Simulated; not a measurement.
# TbTl: what the fields show

```cif
data_structure
_symmetry_space_group_name_H-M 'P 1'
_symmetry_Int_Tables_number 1
_cell_length_a 3.7600
_cell_length_b 3.7600
_cell_length_c 3.7600
_cell_angle_alpha 90.000
_cell_angle_beta 90.000
_cell_angle_gamma 90.000
_cell_volume 53.16
loop_
_atom_site_label
_atom_site_type_symbol
_atom_site_fract_x
_atom_site_fract_y
_atom_site_fract_z
_atom_site_occupancy
Tl1 Tl 0.50000 0.50000 0.50000 1
Tb1 Tb 0.00000 0.00000 0.00000 1
```

Space group Pm-3m; computed pressure about 4 GPa in this cell; the SCF solution may not be the lowest one; no Hubbard U on the f states and no spin–orbit coupling; spin-polarised.

All numbers below come from Kohn-Sham DFT of a periodic cell, PBE, built-in PAW.

In a PAW calculation such maps are meaningful between the atoms, not at the nuclei.

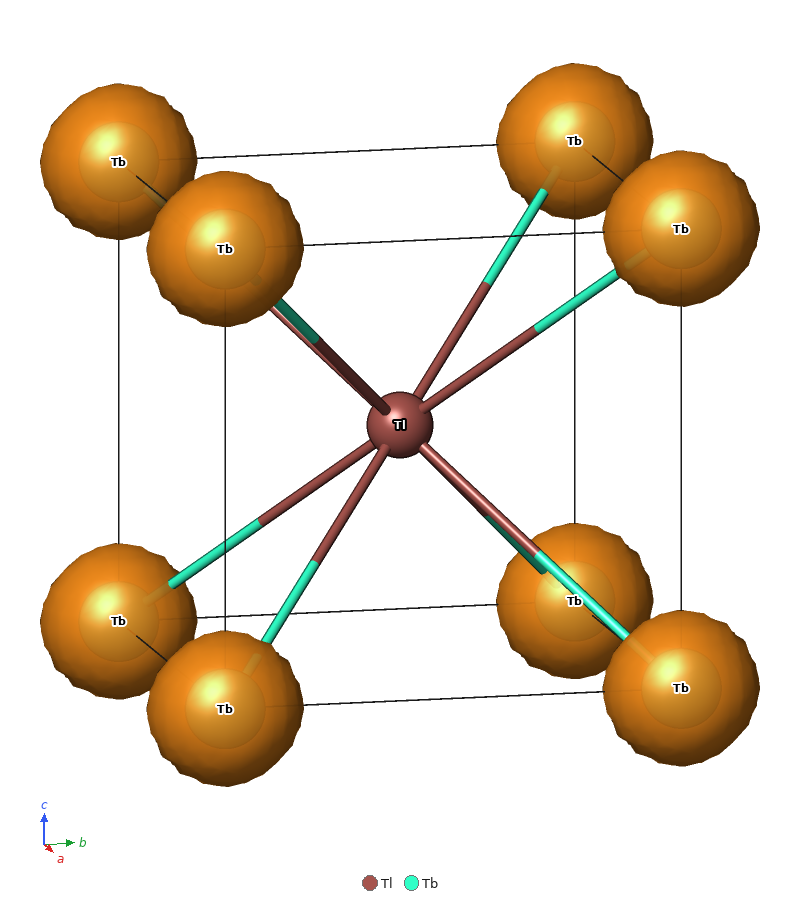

Figure 1. Isosurface of the spin density (up minus down) at +1.5 e/Å³ (orange), seen slightly off an axis. Sticks mark near contacts.

**Which atoms carry the moments, and with what signs?**

The spin density sits on Tb: +5.9 μB in one cell of 2 atoms: parallel moments, as they must be, since the calculation's own cell holds one magnetic site. The cell of the calculation (2 atoms) carries 6.1 μB of net spin moment.

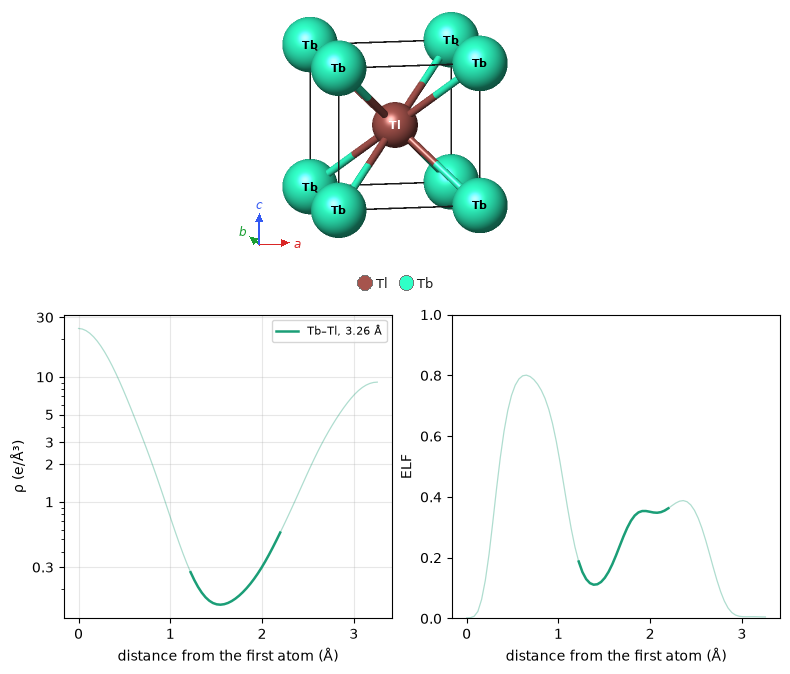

Figure 2. Valence pseudo-density and ELF along straight lines between neighbouring atoms. Thin, pale parts lie inside the atomic spheres. The structure is drawn too.

**What can be read from the curves?**

Tb–Tl (3.26 Å): ρ is about 0.16 e/Å³ halfway; the ELF is about 0.20 at the midpoint: no shared electron pair shows on this line.

The PBE single point behind this (2 atoms in its input) took 29 s of wall time on 2 threads of Arm Neoverse V2, with a peak memory of 0.58 GiB. Launch command: `dft run input.yaml --threads 2 --pin off --max-ram 5120MiB --backend cpu --events-out ev --progress --plain --runs-dir out`. The host was shared, and the program was a development build.
